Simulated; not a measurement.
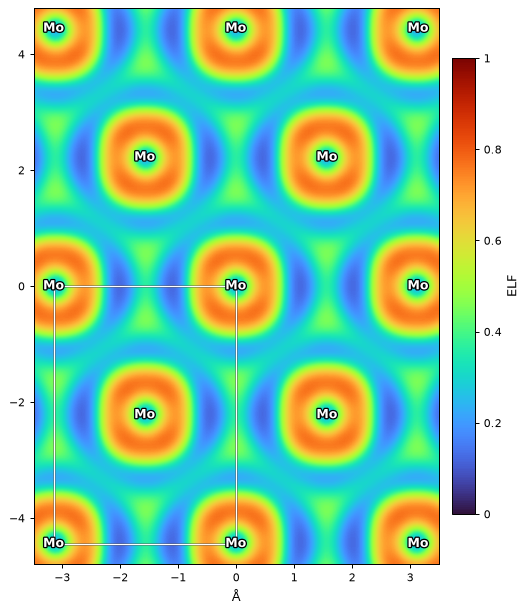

Mo. Electron localisation function on the (011̄) plane of the conventional cell.

Space group Im-3m; computed pressure about 2 GPa in this cell; computed without spin polarisation.

Level of theory: DFT, r2SCAN, PAW with the program's default frozen-core files, scalar-relativistic.

In a PAW calculation such maps are meaningful between the atoms, not at the nuclei.

### Describe what can be read from this map.

- The section cuts through Mo sites.
- Mo–Mo (2.72 Å): the ELF is about 0.30 at the midpoint (no localised pair shows between them).
- The features right at Mo lie inside the PAW spheres, where the map follows smoothed inner orbitals and isn't to be read closely.

### Does the calculation give a band gap?

It is metallic or semimetallic at this level of theory: no gap opens.

Cost: the run behind this took 7.2 s on one thread of Arm Neoverse V1, with a peak memory of 0.38 GiB. The host was shared with other jobs. The program was a development build.
